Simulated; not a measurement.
# Which axis? Three views of Ti₂Pd

Ti₂Pd (space group I4/mmm, No. 139), with a = 3.085 Å and c = 9.802 Å. The picture shows the structure after relaxing cell and atoms with PBEsol.

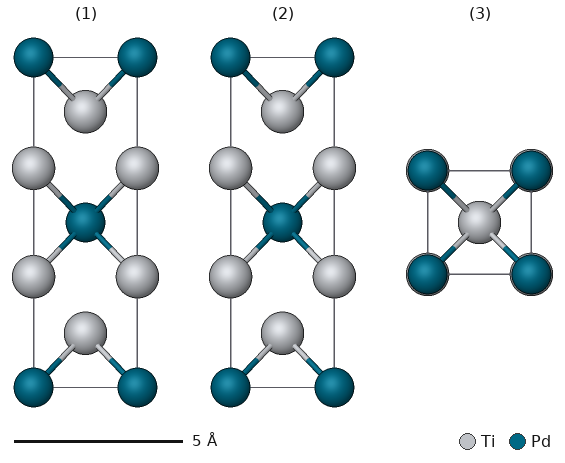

## Read from the plot

1. Which panel looks down c?

## Answers

1. Panel (3). Down c the outline of a tetragonal cell is a square, 3.08 Å on a side. The other two show rectangles of 3.08 by 9.80 Å.

Atoms that lie behind one another merge in such a view: the 19 balls drawn show at 11 places down a, 11 places down b and 5 places down c.

The structure is taken as given: this run doesn't tell whether it is the form that the compound takes at room conditions.

The run (cell relaxation, PBEsol, Ti2Pd, 3 atoms, k-mesh 17×17×17, cutoff 420 eV) took 58 s on 4 threads of Arm Neoverse N1, shared host.
